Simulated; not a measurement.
# Magnetic transition of GdMg₂ from computed couplings

GdMg₂ (space group Fd3̄m, No. 227), a = 8.550 Å. Exchange couplings were computed with PBEsol+U (a plane-wave cutoff of 420 eV and 8 × 8 × 8 k-points), with U = 6 eV on Gd f, in the ferromagnetic state. A classical Heisenberg model with these couplings (pairs out to 11.1 Å, 432 spins in a periodic cell) was then sampled by Monte Carlo. The order parameter is 1 when all spins follow the pattern of the state that the couplings come from.

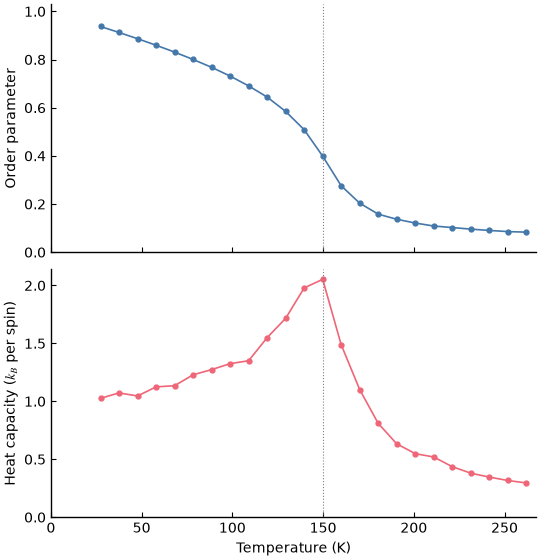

The heat capacity is highest at 150 K, and the order parameter falls through one half at 140 K. Mean-field theory with the same couplings gives 228 K, 52 % more: it leaves out fluctuations, and the small cell moves the peak down by a few per cent too. Above the transition the order parameter doesn't drop to zero, because the cell holds only 432 spins. Whether the real crystal orders in this way isn't compared here.

Run time: 11 min on 4 threads of Arm Neoverse V1, shared host (SCF, exchange couplings and bands, from a saved state, PBEsol+U, spin-polarised, GdMg2, 6 atoms, k-mesh 8×8×8, cutoff 420 eV). The earlier runs whose files it reads are not counted.
